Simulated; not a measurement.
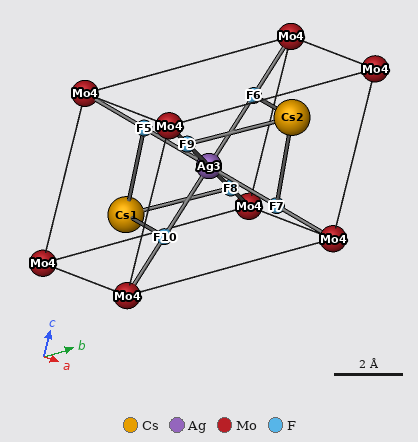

Fig. 1: The structure as given in the input (ball-and-stick view of the cell of the calculation, seen slightly off an axis; atoms are numbered from 1 in the order of the input). An atom can appear more than once, as a periodic image.

Single-point calculation of Cs$_{2}$AgMoF$_{6}$

Cs$_{2}$AgMoF$_{6}$ (10 atoms in the cell), computed with DFT PBE, scalar-relativistic, plane waves, PAW, spin-polarised.

The structure derives from a Materials Project entry. Figures and captions count atoms from 1; the log counts them from 0 in places.

**Input**
```yaml
crystal:
  lattice:
    - [0.0, 4.5892488263, 4.5892488263]
    - [4.5892488263, 0.0, 4.5892488263]
    - [4.5892488263, 4.5892488263, 0.0]
  atoms:
    - { symbol: Cs, position: [0.25, 0.25, 0.25] }
    - { symbol: Cs, position: [0.75, 0.75, 0.75] }
    - { symbol: Ag, position: [0.5, 0.5, 0.5] }
    - { symbol: Mo, position: [0.0, 0.0, 0.0], spin: 1.72 }
    - { symbol: F, position: [0.2385000292, 0.2385000292, 0.7614999708], spin: 0.04 }
    - { symbol: F, position: [0.227605, 0.772395, 0.772395], spin: 0.04 }
    - { symbol: F, position: [0.772395, 0.772395, 0.227605], spin: 0.04 }
    - { symbol: F, position: [0.227605, 0.772395, 0.227605], spin: 0.04 }
    - { symbol: F, position: [0.772395, 0.227605, 0.772395], spin: 0.04 }
    - { symbol: F, position: [0.772395, 0.227605, 0.227605], spin: 0.04 }
magnetization:
  spin_polarized: true
basis:
  ecutwfc: 420
  fft_grid_basis: typed
kpoints:
  mp_grid: { grid: [6, 6, 6] }
hamiltonian:
  xc: pbe
  pseudopotentials: { kind: paw }
scf:
  occupations: { method: gaussian, width: 0.05 }
output:
  forces: true
  stress: true
  eigenvalues: true
  bader: true
  write_density: true
  volumetric_format: npy
  populations: true
```

Hardware: 2 threads of Intel Xeon @ 2.50GHz (Skylake/Cascade Lake), 189 GiB of memory available, shared host.

Command:
```bash
dft run input.yaml --threads 2 --pin off --max-ram 4096MiB --backend cpu --events-out ev --progress --plain --runs-dir out
```

**What the program printed**
```
Engine: dft, x86_64-unknown-linux-gnu
Pseudopotentials: kind: paw
Pseudopotential: Cs, paw, valence charge 9, recommended cutoff 420 eV (normal), Cs.paw
Pseudopotential: Ag, paw, valence charge 19, recommended cutoff 420 eV (normal), Ag.paw
Pseudopotential: Mo, paw, valence charge 14, recommended cutoff 420 eV (normal), Mo.paw
Pseudopotential: F, paw, valence charge 7, recommended cutoff 420 eV (normal), F.paw
Functional definition: PBE
  parameter kappa = 0.804
  parameter beta = 0.06672455060314922
  exchange = pbe_x(kappa = kappa, mu = beta*pi^2/3)
  correlation = pbe_c(beta = beta)
Crystal: 10 atoms, lattice volume = 193.310 Å³
Basis set: ecut = 420 eV, 3767 PW (Γ), exchange–correlation on 90×90×90 points (8 copies of the dense FFT grid, shifted against one another)
Bands: 58, of which v1, the nominal top of the filled ones, is band 47 counted from 1 (46 counted from 0)
Symmetry: 8 space group operations
Space group: I4mm (ITA 107), of the structure as read, at distance tolerance 5.8e-5 Å
Magnetic group: BNS 107.227 (UNI 887), of the structure as read, at distance tolerance 5.8e-5 Å
k-points: 30 of 216 (time reversal used)
Non-local potential: Cs, projectors of the file, l = 0: 3, l = 1: 2, l = 2: 2, l = 3: 2
Non-local potential: Ag, projectors of the file, l = 0: 3, l = 1: 2, l = 2: 2, l = 3: 1
Non-local potential: Mo, projectors of the file, l = 0: 3, l = 1: 2, l = 2: 2, l = 3: 1
Non-local potential: F, projectors of the file, l = 0: 2, l = 1: 2, l = 2: 1
PAW form: soft (Blöchl's): semilocal exchange-correlation on the pseudo side does not see the compensation charge
PAW one-centre angular grid: Cs, 194 points (default); XC on 64 Gauss nodes
PAW one-centre angular grid: Ag, 590 points (default); XC on 64 Gauss nodes
PAW one-centre angular grid: Mo, 590 points (default); XC on 64 Gauss nodes
PAW one-centre angular grid: F, 110 points (default); XC on 64 Gauss nodes
Initial density: superposition of atomic densities (chi_scale 0.1, normalization cell, long waves kept (reshape's long-wave potential 0.01 eV rms))
Starting moments: Σ|m| = 1.96 μB on 7 of 10 sites
Initial wavefunctions: pseudopotential atomic-orbital guess
Functional: x = pbe(κ = 0.804, μ = 0.2195149727645171), c = pbe(β = 0.06672455060314922)
SCF iter   1: F=—  HF=-28758.654001 eV  |F-HF|=—  |Δ(HF+E_count)|=         —  Δρ=8.23e-2 (↑8.23e-2 ↓8.00e-2)  dr2=5.42e1  dr2_m=1.34e-1  M=2.139 μB ∫|m|=2.197 μB  β_m=0.30  ethr=3.10e-3  ⟨swp⟩=8.4  Hψ=14613  notcnv=0  defer=17
Mixer restart at iter 1: flushing history
preconditioner: auto → Kerker (q_TF=auto, 2.415 Å⁻¹)  [metal: Δε(μ)=0.005 eV  Ē_g=11.897 eV  σ=0.050 eV  W_gap=0.05  n_scr=58 (ndim 8)  ℏωp=22.8 eV  f_vac=0.012  D(μ)=15.96/eV (n_scr^D=168)]
spin=Collinear: Kerker preconditioning applied to the charge; magnetization (m = ρ↑ − ρ↓) channel mixes plain (no charge-response kernel on spin).
SCF iter   2: F=—  HF=-28745.864726 eV  |F-HF|=—  |Δ(HF+E_count)|=    1.28e1  Δρ=3.70e-2 (↑3.70e-2 ↓3.61e-2)  dr2=1.67e1  dr2_m=1.91e-1  M=2.537 μB ∫|m|=2.581 μB  β_m=0.43  ethr=3.10e-3  ⟨swp⟩=3.2  Hψ=7569  notcnv=0  defer=255
SCF iter   3: F=—  HF=-28742.746821 eV  |F-HF|=—  |Δ(HF+E_count)|=    3.12e0  Δρ=2.05e-2 (↑2.05e-2 ↓1.65e-2)  dr2=2.37e0  dr2_m=2.29e-1  M=2.991 μB ∫|m|=3.063 μB  β_m=0.71  ethr=3.10e-3  ⟨swp⟩=3.3  Hψ=7543  notcnv=0  defer=281
SCF iter   4: F=—  HF=-28744.345454 eV  |F-HF|=—  |Δ(HF+E_count)|=    1.60e0  Δρ=6.66e-3 (↑6.66e-3 ↓3.83e-3)  dr2=4.47e-1  dr2_m=1.34e-2  M=3.000 μB ∫|m|=3.098 μB  β_m=0.68  ethr=2.55e-3  ⟨swp⟩=2.5  Hψ=6368  notcnv=0  defer=334
SCF iter   5: F=—  HF=-28744.245441 eV  |F-HF|=—  |Δ(HF+E_count)|=   1.00e-1  Δρ=4.98e-3 (↑4.98e-3 ↓2.65e-3)  dr2=1.53e-1  dr2_m=1.07e-2  M=3.000 μB ∫|m|=3.101 μB  β_m=0.84  ethr=4.80e-4  ⟨swp⟩=2.8  Hψ=4971  notcnv=0  defer=339
SCF iter   6: F=—  HF=-28744.226283 eV  |F-HF|=—  |Δ(HF+E_count)|=   1.92e-2  Δρ=1.64e-3 (↑1.64e-3 ↓1.47e-3)  dr2=1.20e-2  dr2_m=7.24e-4  M=3.000 μB ∫|m|=3.097 μB  β_m=0.78  ethr=1.65e-4  ⟨swp⟩=3.1  Hψ=6290  notcnv=0  defer=353
SCF iter   7: F=—  HF=-28744.228201 eV  |F-HF|=—  |Δ(HF+E_count)|=   1.92e-3  Δρ=6.79e-4 (↑6.79e-4 ↓5.80e-4)  dr2=4.18e-3  dr2_m=5.33e-5  M=3.000 μB ∫|m|=3.099 μB  β_m=0.89  ethr=1.29e-5  ⟨swp⟩=2.0  Hψ=6456  notcnv=0  defer=353
SCF iter   8: F=—  HF=-28744.229984 eV  |F-HF|=—  |Δ(HF+E_count)|=   1.78e-3  Δρ=2.63e-4 (↑2.60e-4 ↓2.63e-4)  dr2=4.92e-4  dr2_m=2.79e-6  M=3.000 μB ∫|m|=3.100 μB  β_m=0.94  ethr=4.50e-6  ⟨swp⟩=2.0  Hψ=5953  notcnv=0  defer=353
SCF iter   9: F=—  HF=-28744.230145 eV  |F-HF|=—  |Δ(HF+E_count)|=   1.61e-4  Δρ=1.81e-4 (↑1.81e-4 ↓1.81e-4)  dr2=1.53e-4  dr2_m=4.97e-6  M=3.000 μB ∫|m|=3.100 μB  β_m=0.86  ethr=5.29e-7  ⟨swp⟩=2.0  Hψ=5541  notcnv=0  defer=354
SCF iter  10: F=—  HF=-28744.230182 eV  |F-HF|=—  |Δ(HF+E_count)|=   3.72e-5  Δρ=6.03e-5 (↑6.03e-5 ↓5.71e-5)  dr2=3.25e-5  dr2_m=1.53e-6  M=3.000 μB ∫|m|=3.100 μB  β_m=0.93  ethr=1.65e-7  ⟨swp⟩=2.1  Hψ=5723  notcnv=0  defer=354
SCF iter  11: F=—  HF=-28744.230435 eV  |F-HF|=—  |Δ(HF+E_count)|=   2.53e-4  Δρ=3.43e-5 (↑3.28e-5 ↓3.43e-5)  dr2=9.33e-6  dr2_m=4.29e-8  M=3.000 μB ∫|m|=3.100 μB  β_m=0.95  ethr=3.50e-8  ⟨swp⟩=2.0  Hψ=5154  notcnv=0  defer=356
SCF iter  12: F=—  HF=-28744.230436 eV  |F-HF|=—  |Δ(HF+E_count)|=   8.17e-7  Δρ=1.45e-5 (↑1.21e-5 ↓1.45e-5)  dr2=1.53e-6  dr2_m=9.28e-9  M=3.000 μB ∫|m|=3.099 μB  β_m=0.98  ethr=1.00e-8  ⟨swp⟩=2.0  Hψ=5790  notcnv=0  defer=357
SCF iter  13: F=—  HF=-28744.230437 eV  |F-HF|=—  |Δ(HF+E_count)|=   3.54e-7  Δρ=4.57e-6 (↑4.57e-6 ↓4.27e-6)  dr2=3.58e-7  dr2_m=2.13e-10  M=3.000 μB ∫|m|=3.100 μB  β_m=0.99  ethr=1.65e-9  ⟨swp⟩=2.0  Hψ=5556  notcnv=0  defer=357
SCF iter  14: F=-28744.230437 eV  HF=-28744.230437 eV  |F-HF|=1.36e-8  |Δ(HF+E_count)|=   3.18e-8  Δρ=2.04e-6 (↑1.95e-6 ↓2.04e-6)  dr2=5.54e-8  dr2_m=1.33e-10  M=3.000 μB ∫|m|=3.100 μB  ethr=1.08e-10  ⟨swp⟩=11.8  Hψ=17877  notcnv=0
SCF 1 converged in 14 iterations: F = -28744.230437 eV  dr2 = 5.54e-8
  greatest PAW one-centre occupation: 1.000 electrons in one spin orbital (limit 2), on the Ag atom at site 2 (counted from 0), in its partial waves of l = 1
```

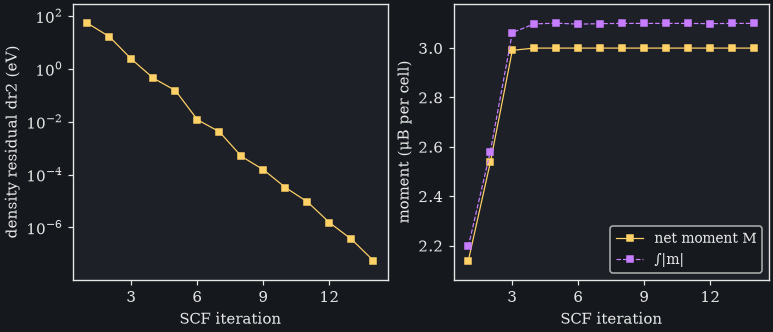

Fig. 2: Convergence of the self-consistent field: density residual dr2 and magnetic moment against the SCF iteration. The residual falls at every step. The net moment goes from 2.1 to 3.0 μB per cell.

```
SCF converged after 14 iterations
Magnetization: 3.0000 μB (48.0000 up, 45.0000 down)
Absolute magnetization: 3.1083 μB (∫|ρ↑−ρ↓|, with the PAW one-centre terms)
Spin contamination: 0.0080 ħ² per cell (⟨S²⟩ above its minimum at these occupations)
Per-site moments (μB) at R_I (Å): [(0.0008330857896545419, 1.3393071265053687), (0.0008330857896546901, 1.3393071265053687), (-0.002874231270654751, 0.9900729581088923), (1.720254824612889, 0.8617421827657595), (0.028546626505422806, 0.9029921827398579), (0.04303240798911426, 0.8617421827657595), (0.03971507926238678, 0.8617421827657595), (0.0430324079891144, 0.8617421827657595), (0.04303240798911425, 0.8617421827657595), (0.04303240798911431, 0.8617421827657595)]
Free energy (F): -28744.230437 eV
Harris-Foulkes:  -28744.230437 eV  (|F-HF|=1.36e-8)
Internal energy: -28744.230437 eV  (E = F + TS)
E sigma→0 (E₀):  -28744.230437 eV
Fermi energy:    7.719326 eV
--- Per-component energies (eV) ---
  E_band       = -861.830284
  E_kinetic    = 2488.865186
  E_local      = -9587.623193  (includes V_loc(G=0)·N_el)
  E_nonlocal   = 731.608757
  E_hartree    = 3915.315639
  E_xc         = -1192.747187
  E_vxc        = -1325.803803  (∫ρ·V_xc dr)
  E_paw        = -18444.115102  (= ΣΔE_a)
  E_vpaw       = -999.520848  (= ΣTr[D̂ρ^β])
  E_aug_tail   = 0.012639  (compensation charges beyond the density's cutoff)
  E_ewald      = -6655.547175
  E_smearing   = -0.000000  (= −TS)
  E_closure    = -0.000000  (closes the sum)
  Σ components = -28744.230437   (vs F -28744.230437, Δ=0.00e0)
--- Forces (eV/Å), atoms counted from 1 ---
  atom   1  Cs     0.00000000    -0.00000000     0.00495530
  atom   2  Cs    -0.00000000     0.00000000     0.00495530
  atom   3  Ag     0.00000000     0.00000000     0.05171796
  atom   4  Mo     0.00000000     0.00000000     0.46456726
  atom   5  F      0.00000000     0.00000000    -0.91607625
  atom   6  F      0.25709109     0.00000000     0.01676848
  atom   7  F     -0.00000000     0.00000000     0.32276318
  atom   8  F      0.00000000    -0.25709109     0.01676848
  atom   9  F      0.00000000     0.25709109     0.01676848
  atom  10  F     -0.25709109     0.00000000     0.01676848
  max |Σ_I F_I| component: 4.33e-5 eV/Å
--- Stress (GPa, compression-positive) ---
       -0.560645       0.000000       0.000000
        0.000000      -0.560645       0.000000
        0.000000      -0.000000      -1.747029
  P = ⅓ Tr σ = -0.9561 GPa (-9.561 kbar)
--- Band table (eV; the first three rows and the last of 60) ---
  k-point 0 ↑: bands = ["-83.4559", "-54.9863", "-47.0149", "-47.0149", "-47.0070", "-29.1977", "-29.1977", "-29.1949", "-16.6490", "-16.4382", "-16.4323", "-16.2716", "-16.2716", "-16.1481", "-14.1969", "-14.1907", "-1.6046", "-1.5969", "-1.5969", "-1.1672", "-1.1614", "-1.1614", "0.2645", "0.4057", "0.4733", "1.6388", "1.6388", "1.6451", "1.7316", "1.7894", "1.7894", "2.3820", "2.4118", "2.4118", "2.6140", "2.6316", "2.6316", "2.7903", "2.8341", "2.8341", "4.0288", "4.0534", "4.0534", "4.5026", "4.5848", "6.9779", "6.9779", "7.0658", "8.3475", "10.0616", "10.3327", "11.4846", "11.4846", "11.5182", "11.6531", "11.6715", "12.9031", "14.3675"]
  k-point 1 ↑: bands = ["-83.4559", "-54.9863", "-47.0149", "-47.0149", "-47.0070", "-29.1977", "-29.1977", "-29.1949", "-16.6351", "-16.4401", "-16.4342", "-16.2791", "-16.2699", "-16.1497", "-14.2012", "-14.1953", "-1.5560", "-1.5508", "-1.4987", "-1.1725", "-1.1687", "-1.1248", "0.3360", "0.4404", "0.5128", "1.5355", "1.5775", "1.5794", "1.6408", "1.7284", "1.7544", "2.3417", "2.3630", "2.4199", "2.4660", "2.5762", "2.5855", "2.7676", "2.7973", "2.8137", "4.0594", "4.0855", "4.0886", "4.5887", "4.6748", "6.9734", "6.9762", "7.0632", "8.6070", "9.9625", "10.2280", "11.4208", "11.7384", "11.7590", "11.8316", "11.8497", "13.2792", "14.0827"]
  k-point 2 ↑: bands = ["-83.4559", "-54.9863", "-47.0149", "-47.0149", "-47.0070", "-29.1977", "-29.1977", "-29.1949", "-16.6038", "-16.4438", "-16.4388", "-16.2972", "-16.2665", "-16.1523", "-14.2094", "-14.2050", "-1.4394", "-1.4354", "-1.2617", "-1.2071", "-1.2039", "-1.0496", "0.5125", "0.5193", "0.6133", "1.2798", "1.3866", "1.4440", "1.4466", "1.6456", "1.6774", "2.1349", "2.2584", "2.2881", "2.4531", "2.4977", "2.5155", "2.7192", "2.7333", "2.7673", "4.1180", "4.1477", "4.1525", "4.7520", "4.8462", "6.9645", "6.9711", "7.0572", "9.1613", "9.7957", "10.0628", "11.3337", "12.2702", "12.2943", "12.3390", "12.3674", "13.7069", "13.9267"]
  k-point 29 ↓: bands = ["-83.4580", "-53.2527", "-47.0169", "-47.0169", "-47.0095", "-27.3041", "-27.3041", "-27.2919", "-16.5012", "-16.3916", "-16.3629", "-16.1844", "-16.1844", "-16.1103", "-14.2202", "-14.2133", "-1.3516", "-1.3516", "-1.2473", "-1.0338", "-1.0338", "-0.8898", "0.3991", "0.5649", "0.6637", "1.3152", "1.6027", "1.6027", "1.7437", "1.8286", "1.8286", "2.1682", "2.3799", "2.4689", "2.4689", "2.4948", "2.4948", "2.7031", "2.7031", "2.8878", "4.0773", "4.2496", "4.2496", "4.5578", "4.7068", "8.7458", "9.3150", "9.3150", "9.3386", "11.4130", "11.4560", "11.8609", "12.2223", "12.5366", "12.7450", "13.1981", "13.1981", "14.3222"]
--- Löwdin populations: 10 sites ---
  site symbol       q [e]    m [muB]
     0     Cs      8.1269     0.0074
     1     Cs      8.1269     0.0074
     2     Ag     18.2465    -0.0051
     3     Mo     12.5915     2.6824
     4      F      7.6145     0.0287
     5      F      7.5907     0.0454
     6      F      7.5851     0.0424
     7      F      7.5907     0.0454
     8      F      7.5907     0.0454
     9      F      7.5907     0.0454
  spilling = 0.003719 (of n_electrons = 93.000000)
--- Bader charges: 10 sites ---
  site symbol  charge [e]  shift [e]    m [muB]
     0     Cs      0.9099     0.0000     0.0042
     1     Cs      0.9099     0.0000     0.0042
     2     Ag      0.7932     0.0004    -0.0029
     3     Mo      1.9760     0.0001     2.5864
     4      F     -0.7729     0.0003     0.0540
     5      F     -0.7642     0.0000     0.0716
     6      F     -0.7592     0.0000     0.0677
     7      F     -0.7642     0.0000     0.0716
     8      F     -0.7642     0.0000     0.0716
     9      F     -0.7642     0.0000     0.0716
  estimated error of the sums over rays = 3.3e-4 e
```

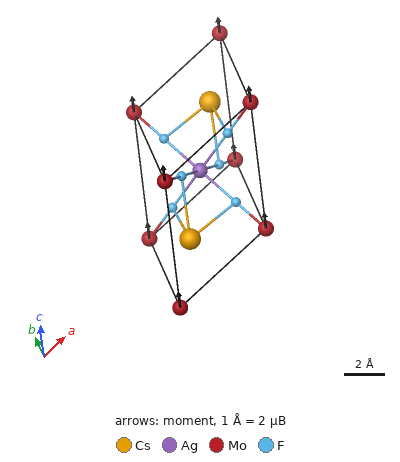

Fig. 3: Magnetic moments of the sites as black arrows (ball-and-stick view of the cell of the calculation, seen at an oblique angle); small moments hardly show. The run is collinear, so the axis drawn is arbitrary. Site moments: Mo4 (1.72 μB). They are counted near the atoms and needn't add up to the moment of the cell. Atoms are counted from 1 in the order of the input.

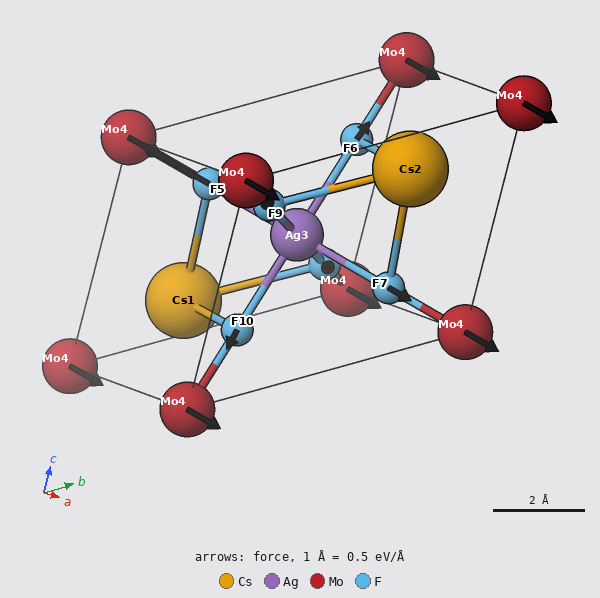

Fig. 4: Forces on the atoms as black arrows (ball-and-stick view of the cell of the calculation, seen slightly off an axis; atoms are numbered from 1 in the order of the input); the smallest are left out. The largest act on F5 (0.92 eV/Å); Mo4 (0.46 eV/Å); F7 (0.32 eV/Å). The geometry is not a stationary point of this energy.

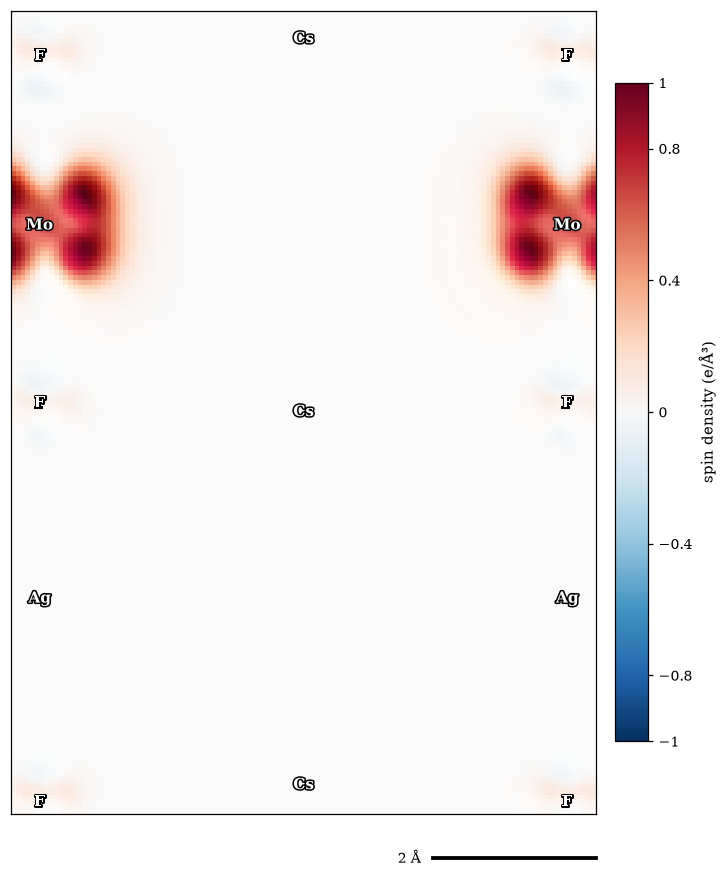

Fig. 5: Spin density (up minus down) on the (010) plane of the conventional cell. The section cuts through Cs, Ag, Mo and F sites. The cell of the calculation (10 atoms) carries 3.0 μB net. In a PAW calculation such maps are meaningful between the atoms, not at the nuclei.

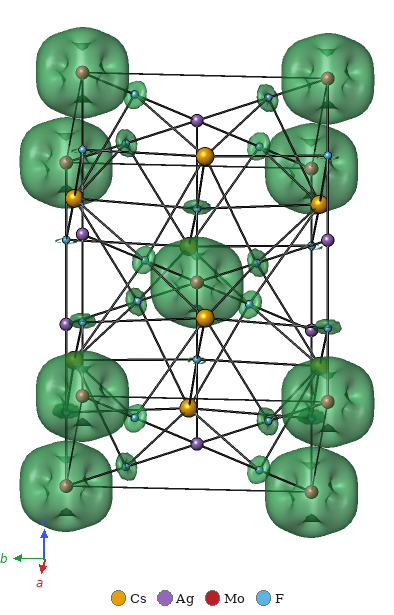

Fig. 6: Isosurface of the spin density at +0.1 e/Å³ (green), seen at an oblique angle. Sticks mark near contacts. The outline is the cell set on symmetry axes. The cell of the calculation (10 atoms) carries 3.0 μB net.

**Results in brief**

- outcome: converged
- space group (tolerance 0.01 Å): I4mm (107)
- electrons treated: 93
- free energy: −28744.2304 eV
- Fermi energy: 7.719 eV
- gap on the k-point mesh: 1.21 eV
- net moment of the cell: 3.00 μB
- integrated absolute moment: 3.11 μB
- pressure: −0.96 GPa
- largest force (length of the vector): 0.916 eV/Å
- wall time: 2.8 min (CPU time 5.4 min)
- peak memory: 0.84 GiB
